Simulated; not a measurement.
# Charge state +3 of V_N-Cd_Al in AlN (P6_3mc), part 2 of 2

Wanted: the geometry of V_N-Cd_Al at charge +3 in AlN (P6_3mc), and the states that it brings. We take a cell of 72 host atoms with 1 site emptied and Cd put on another atom's site.

Plane-wave PAW DFT, r2SCAN; relaxation and single points of a defect supercell at fixed charge in a uniform background.

So far: The starting structure; Relaxation, r2SCAN.

## 2. Relaxation, r2SCAN (continued)

Level of this step: plane-wave PAW DFT, r2SCAN; relaxation of all atoms of a defect supercell at fixed charge in a uniform background; PAW set soft_1.

Step by step:

| step | energy less that of the first step (eV) | largest force component (eV/Å) |
| --- | --- | --- |
| 1 | 0.0000 | 6.9764 |
| 2 | -3.4454 | 2.2518 |
| 3 | -5.1737 | 0.8354 |
| 4 | -5.3953 | 0.4658 |
| 5 | -5.4168 | 0.4103 |
| 6 | -5.4495 | 0.0833 |
| 7 | -5.4522 | 0.0294 |
| 8 | -5.4526 | 0.0101 |

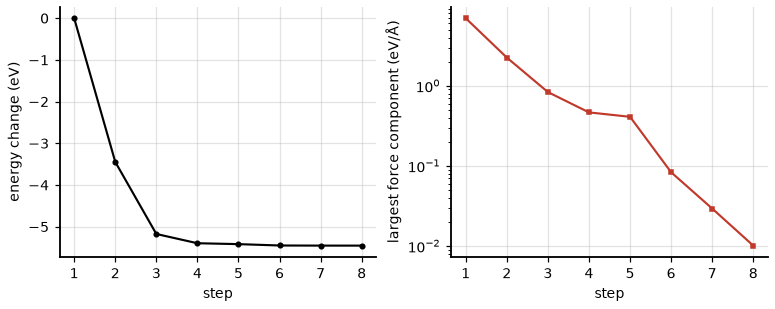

Energy and largest force along the relaxation.

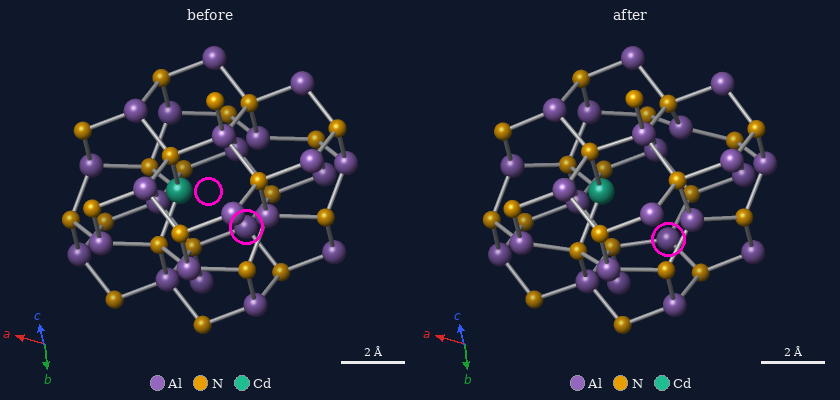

Before and after: the atoms that start within 5 Å of the centre. Al33, which moves most, is ringed if it is among them. A ring with no atom in it marks the empty centre.

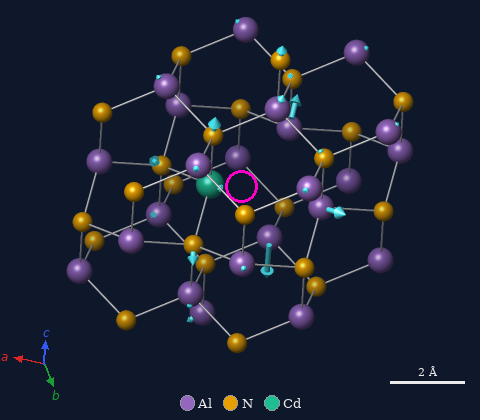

Displacements in the relaxation from the typed sites near the centre, exaggerated, the mean shift taken out; the longest in the cell stands for 0.66 Å. A ring marks the centre wherever it is empty.

The atoms that moved most (Å, from the sites as typed, ahead of the random displacement, the mean shift of all atoms taken out):

| atom | dx | dy | dz | length |
| --- | --- | --- | --- | --- |
| Al33 | 0.007 | 0.002 | -0.664 | 0.664 |
| Al26 | 0.009 | -0.344 | 0.149 | 0.375 |
| Al34 | -0.292 | 0.178 | 0.148 | 0.373 |
| N63 | -0.010 | -0.004 | 0.256 | 0.256 |
| N66 | -0.044 | 0.188 | -0.070 | 0.206 |
| N58 | 0.136 | -0.125 | -0.070 | 0.198 |
| N38 | -0.010 | -0.003 | 0.172 | 0.172 |
| Al36 | -0.029 | -0.015 | 0.122 | 0.127 |

The largest force component ends at 0.0101 eV/Å, within the tolerance of 0.02 eV/Å. The energy fell by 5.45 eV, counted from the randomly displaced start.

Neighbours of the ideal centre at the end:

| atom | distance (Å) |
| --- | --- |
| Cd57 | 0.872 |
| N58 | 2.560 |
| N66 | 2.562 |
| N63 | 2.607 |
| Al34 | 2.730 |
| Al26 | 2.737 |
| N59 | 2.935 |
| Al33 | 2.992 |

## 3. Single point

The relaxed structure is kept and the sampling changed to a 2×2×2 shifted mesh. This run also reports how far each state near the gap is spread, and the spin density at the nuclei.

The sampling is now a 2×2×2 shifted mesh.

The input, qp3_M1.point/input.yaml:

```yaml
crystal:
  checkpoint: "../qp3_M1.relax.run"
  host: checkpoint
total_charge: 3
basis:
  ecutwfc: 500
  xc_grid: 2
hamiltonian:
  xc: r2scan
  pseudopotentials: { kind: paw, paw: { folder: soft_1 } }
kpoints:
  mp_grid: { grid: [2, 2, 2], shift: [0.5, 0.5, 0.5] }
magnetization:
  spin_polarized: true
  initial_magnetization: 1
  spin_locking: { lock_magnetization: hard }
scf:
  occupations: { method: fermi_dirac, width: 0.01 }
  max_iter: 80
output:
  forces: true
  eigenvalues: true
  charged_corrections:
    epsilon: [4.49, 4.49, 4.72]
    static_epsilon: [8.15, 8.15, 9.65]
    defect_position: [0.666667, 0.5, 0.47]
  eigenstates: { localisation: true }
  populations: true
  efg: {}
checkpoint:
  read: "../qp3_M1.relax.run"
  write: "../qp3_M1.point.run"
  compress: false
  write_wavefunctions: false
  write_every: 100000
```

Launch:

```
dft run input.yaml --threads 8 --pin off --max-ram 15073MiB --backend cpu --events-out ev --progress --plain --runs-dir out
```

Numbers of over 12 decimals in the logs are rounded to 6 here.

The program printed:

```text
[...]
crystal.checkpoint: the structure is that of <dir>, a `relax` run, at its step 8: its result, under r2scan at a charge of 3 e; 71 atoms read, 0 with a starting moment; crystal.structure_sha256 for this input is
Cd: output.efg is read without spin–orbit coupling, which moves field gradients at and beside such atoms by some per cent and up to a factor of two; PAW files take it under magnetization.noncollinear and magnetization.spin_orbit
[...]
Crystal: 71 atoms, lattice volume = 748.907 Å³
Basis set: ecut = 500 eV, 18913 PW (Γ), exchange–correlation on 144×144×150 points (8 copies of the dense FFT grid, shifted against one another)
Bands: 220, of which v1, the nominal top of the filled ones, is band 149 counted from 1 (148 counted from 0)
Symmetry: 1 space group operations
[...]
k-points: 4 of 8 (time reversal used)
[...]
Stability of the state it starts from, as read at its close in the collinear treatment: not read, because the mixer in use, unlike msr1, does not test its closes by its own steps (another_mixer); its run was given moments
Starting moments: Σ|m| = 1 μB on 71 of 71 sites; this step starts from the density that it was given
[...]
SCF iter  11: F=-40784.284669 eV  HF=-40784.284669 eV  |F-HF|=3.06e-10  |Δ(HF+E_count)|=   4.70e-9  Δρ=7.71e-7 (↑5.67e-7 ↓7.71e-7)  dr2=9.40e-9  dr2_τ=1.12e-10  dr2_m=3.43e-10  M=1.000 μB ∫|m|=1.187 μB  ethr=1.11e-11  ⟨swp⟩=3.0  Hψ=3416  notcnv=0
SCF 1 converged in 11 iterations: F = -40784.284669 eV  dr2 = 9.40e-9
[...]
this state was not tested for a lower state beside it, because the mixer in use, unlike msr1, does not test its closes by its own steps (another_mixer; see scf.mixing.algorithm and scf.lower_state_search)
SCF converged after 11 iterations
Magnetization: 1.0000 μB (149.0000 up, 148.0000 down)
Absolute magnetization: 1.1917 μB (∫|ρ↑−ρ↓|, with the PAW one-centre terms)
[...]
Per-site moments (μB) at R_I (Å): [(-3.244547561063687e-6, 0.771618), (-4.0633112352820334e-5, 0.773920), (0.00635111, 0.742764), [... 68 left out ...]
Free energy (F): -40784.284669 eV
[...]
Internal energy: -40784.284669 eV  (E = F + TS)
E sigma→0 (E₀):  -40784.284669 eV
Entropy (-TS):   -0.000001 eV (-0.000 meV/atom)
Fermi energy:    7.175635 (↑ 7.802513, ↓ 7.175635) eV
[...]
--- Forces (eV/Å), atoms counted from 1 ---
  atom   1  Al     0.02143097    -0.03166348     0.00067412
  atom   2  Al     0.00311781     0.00335176    -0.02174508
  [... 23 atoms left out ...]
  atom  26  Al    -0.02088747     0.00718973    -0.02930872
  [... 6 atoms left out ...]
  atom  33  Al     0.02898580    -0.02826106    -0.02868283
  atom  34  Al    -0.02946257     0.01952931    -0.04727890
  [... 1 atom left out ...]
  atom  36  Al     0.04393775     0.00230580    -0.01194335
  [... 2 atoms left out ...]
  atom  39  N     -0.02594894     0.00671088     0.02433163
  [... 17 atoms left out ...]
  atom  57  Cd    -0.02987462     0.03888773     0.01040072
  atom  58  N      0.09208392    -0.07033424     0.00439458
  atom  59  N     -0.05384773     0.00146265    -0.00122175
  [... 3 atoms left out ...]
  atom  63  N     -0.04640994    -0.00459478     0.04478199
  [... 2 atoms left out ...]
  atom  66  N      0.04414315     0.01833076     0.00229991
  [... 5 atoms left out ...]
  max |Σ_I F_I| component: 2.94e-2 eV/Å
--- PAW observables at the nuclei: V_zz in 10²¹ V/m², potentials from the cell's mean, atoms counted from 1 ---
  [... 50 lines on atoms farther from the defect left out ...]
  atom  26  Al V_zz =    +9.643221   η = 0.1170   by run symmetry: allowed
            electrostatic potential = -1230.340474 V   contact ρ = 10110.137433 e/Å³   contact ρ_s (e/Å³): all electrons +0.001761, valence +0.001430
  [... 12 lines on atoms farther from the defect left out ...]
  atom  33  Al V_zz =    +7.661932   η = 0.0335   by run symmetry: allowed
[...]
atom  34  Al V_zz =    +9.633040   η = 0.1105   by run symmetry: allowed
[...]
atom  36  Al V_zz =    +1.330877   η = 0.3946   by run symmetry: allowed
[...]
atom  39  N  V_zz =    +1.129332   η = 0.8453   by run symmetry: allowed
[...]
atom  57  Cd V_zz =   +27.807293   η = 0.8212   by run symmetry: allowed
[...]
atom  58  N  V_zz =    +4.064039   η = 0.1794   by run symmetry: allowed
[...]
atom  59  N  V_zz =    +1.163926   η = 0.4677   by run symmetry: allowed
[...]
atom  63  N  V_zz =    +7.758727   η = 0.0852   by run symmetry: allowed
[...]
atom  66  N  V_zz =    +4.725269   η = 0.1826   by run symmetry: allowed
[...]
F Makov-Payne    = n/a  (the rows are of the electrons' constant alone; dft place-levels tells what screens the charge)
[...]
--- Band table (eV; the first three rows and the last of 8) ---
[...]
[... further k-points left out ...]
--- Löwdin populations: 71 sites ---
  site symbol       q [e]    m [muB]
     0     Al      1.8244    -0.0009
     1     Al      1.8181    -0.0013
  [... 23 atoms left out ...]
    25     Al      1.8524    -0.0011
  [... 6 atoms left out ...]
    32     Al      1.8575    -0.0020
    33     Al      1.8520    -0.0021
  [... 1 atom left out ...]
    35     Al      1.8687    -0.0093
  [... 2 atoms left out ...]
    38      N      6.0270     0.0010
  [... 17 atoms left out ...]
    56     Cd     18.4892     0.0055
    57      N      6.0758     0.1312
    58      N      6.0456     0.0206
  [... 3 atoms left out ...]
    62      N      5.9533     0.3842
  [... 2 atoms left out ...]
    65      N      6.0550     0.1817
  [... 5 atoms left out ...]
  spilling = 0.008135 (of n_electrons = 297.000000)
```

It took 85 s on 8 threads of Arm Neoverse V2, shared host; peak memory 7.4 GiB; 10 min of CPU time.

Under r2SCAN at a 2×2×2 shifted mesh the largest force component on this structure is 0.09 eV/Å.

From eigenstates.tsv, first k-point; energies on the run's zero. The participation number counts the atoms that a state is spread over, of 71; bands count from 0.

| spin | band | energy (eV) | occupation | participation | largest share on | share |
| --- | --- | --- | --- | --- | --- | --- |
| down | 142 | 6.522 | 1.00 | 34.2 | N67 | 0.08 |
| down | 143 | 6.594 | 1.00 | 39.0 | N66 | 0.05 |
| down | 144 | 6.668 | 1.00 | 34.7 | N23 | 0.06 |
| down | 145 | 6.759 | 1.00 | 35.3 | N15 | 0.05 |
| down | 146 | 6.808 | 1.00 | 34.4 | N54 | 0.05 |
| down | 147 | 7.048 | 1.00 | 9.4 | N58 | 0.25 |
| down | 148 | 7.329 | 0.00 | 9.5 | N63 | 0.25 |
| down | 149 | 8.908 | 0.00 | 9.5 | Cd57 | 0.24 |
| down | 150 | 12.202 | 0.00 | 9.8 | Al26 | 0.26 |
| down | 151 | 12.388 | 0.00 | 10.9 | Al34 | 0.24 |
| down | 152 | 12.565 | 0.00 | 26.5 | Al33 | 0.11 |
| up | 143 | 6.519 | 1.00 | 34.7 | N54 | 0.07 |
| up | 144 | 6.592 | 1.00 | 36.4 | N66 | 0.06 |
| up | 145 | 6.678 | 1.00 | 34.5 | N23 | 0.07 |
| up | 146 | 6.768 | 1.00 | 36.3 | N43 | 0.05 |
| up | 147 | 6.830 | 1.00 | 13.9 | N58 | 0.21 |
| up | 148 | 6.915 | 1.00 | 26.6 | N66 | 0.11 |
| up | 149 | 8.840 | 0.00 | 9.0 | Cd57 | 0.25 |
| up | 150 | 12.168 | 0.00 | 9.9 | Al26 | 0.25 |
| up | 151 | 12.353 | 0.00 | 9.8 | Al34 | 0.26 |
| up | 152 | 12.534 | 0.00 | 24.9 | Al33 | 0.13 |
| up | 153 | 12.713 | 0.00 | 33.4 | Al34 | 0.09 |

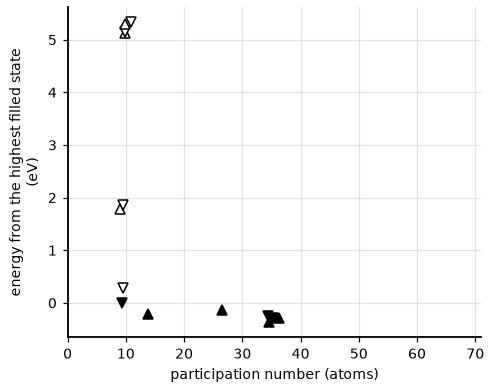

States next to the filling edge at the first k-point: energy against spread. Filled marks are occupied, open marks empty; triangles up and down are the spins.

Under r2SCAN at the first k-point of a 2×2×2 shifted mesh, the highest filled state is spin down, spread over 9 of 71 atoms, and the lowest empty one, 0.28 eV above it, is spin down, spread over 10 of 71 atoms.

Valence electrons by atom (Löwdin), nearest atoms first, with the excess over far atoms of the same element, which can also hold differences between inequivalent host sites (the log counts sites from 0):

| atom | distance from the centre (Å) | electrons | excess |
| --- | --- | --- | --- |
| Cd57 | 0.87 | 18.489 | - |
| N58 | 2.56 | 6.076 | 0.028 |
| N66 | 2.56 | 6.055 | 0.007 |
| N63 | 2.61 | 5.953 | -0.095 |
| Al34 | 2.73 | 1.852 | 0.016 |
| Al26 | 2.74 | 1.852 | 0.017 |
| N59 | 2.94 | 6.046 | -0.003 |
| Al33 | 2.99 | 1.858 | 0.022 |

The largest moments in the atoms' spheres: N63 0.26, N66 0.12, N58 0.09, N62 0.05, Cd57 0.04, N70 0.04 μB.

Contact couplings A = (2/3) μ0 ge μB gN μN ρs / (2S h), for each element's most abundant magnetic isotope:

| atom | isotope | distance from the centre (Å) | contact spin density (e/Å³) | A (MHz) |
| --- | --- | --- | --- | --- |
| Cd57 | 111Cd | 0.87 | -4.17 | 588.7 |
| Al60 | 27Al | 3.72 | -0.0972 | -16.8 |
| N63 | 14N | 2.61 | 0.335 | 16.0 |
| Al68 | 27Al | 3.72 | -0.0921 | -15.9 |
| Al36 | 27Al | 3.05 | -0.0794 | -13.7 |
| Al65 | 27Al | 3.30 | -0.0481 | -8.3 |
| Al64 | 27Al | 3.29 | -0.0448 | -7.7 |
| Al18 | 27Al | 3.90 | -0.0376 | -6.5 |
| N66 | 14N | 2.56 | 0.121 | 5.8 |
| Al49 | 27Al | 3.30 | -0.0311 | -5.4 |

From the caveats of place-levels on the r2SCAN run of this state at a 2×2×2 shifted mesh, each cut to its opening words:

- charge +3 (1 μB): it parts from the run at its places by a charge that spreads by about 1.5 Å along one vector (1.4 Å or more is wide), by its potential at epsilon [4.49, 4.49, [...]
- charge +3 (1 μB): a band-filling correction moves a carrier to the host's band edge, which changes its energy by -0.605 eV
- charge +3 (1 μB): its alignment with the host at atomic sites is doubtful: the mean over the far sites moves by -0.0863 eV from their farther parts to their nearer, more than [...]
- charge +3 (1 μB): the far atoms show a dipole or second moment of the defect's charge, for which the correction takes or leaves out 0.112 eV: further moments aren't read, and [...]
- charge +3 (1 μB): flagged: stability check not made

## 4. What came out

| Property | Result |
| --- | --- |
| charge | +3 |
| total moment | 1.00 μB, locked in the input |
| energy gained in the first finished relaxation of this state as set up | 5.45 eV, from the randomly displaced start |
| largest displacement from the ideal sites | 0.66 Å |
| atoms nearest to the centre | Cd 0.87, N 2.56, N 2.56, N 2.61, Al 2.73, Al 2.74 Å |
| highest filled state at the first k-point | spin down, spread over 9 of 71 atoms |
| lowest empty state at the first k-point | 0.28 eV above it, spin down, spread over 10 of 71 atoms |
| largest moment in an atom's sphere | 0.26 μB on N63 |

**Reading.** At charge +3 the cell relaxes by 5.45 eV from its start (a figure that depends in part on that start) in its first finished relaxation; after the last one (r2SCAN) atoms stand up to 0.66 Å from the ideal sites; at the first k-point the highest filled state is spread over 9 of 71 atoms and the lowest empty one lies 0.28 eV above it. place-levels (r2SCAN) holds charge +3 at 1 μB, and puts (+3/+2) at -0.06 eV (with band filling) above the valence top, with a gap of 4.88 eV. The energy fell by 5.453 eV from the randomly displaced start; against the sites as typed, Al33 ends farthest off, by 0.66 Å, once the mean shift is taken out. Against a neutral run at the same places, place-levels reads the difference in charge as wide (1.45 Å where it is widest against the cell, wide from 1.40 Å); the carrier so read can be that of either run. Under r2SCAN at a 2×2×2 shifted mesh, the place-levels run that reads this state adds a band-filling term of -0.60 eV, which it does where it finds carriers beyond a band edge of the host. Limits: r2SCAN makes the gap too small and tends to spread out bound carriers; spin–orbit coupling, which can matter with heavy atoms, is left out.

[Logs are printed without paths, hosts, clocks, repeated set-up lines and the standing remarks that a program may print on its own settings, such as how far it seeks lower states.]

[Hosts, paths, dates, database ids (printed as entryN), source tags and the programs' standing remarks are cut or masked in the printed files.]

[A defect's name tells the site on which it was built; relaxed atoms can leave that site.]

[For some hosts the program warned that the k-mesh of the response run may be too coarse for force constants and the static dielectric constant; such warnings are not shown here.]
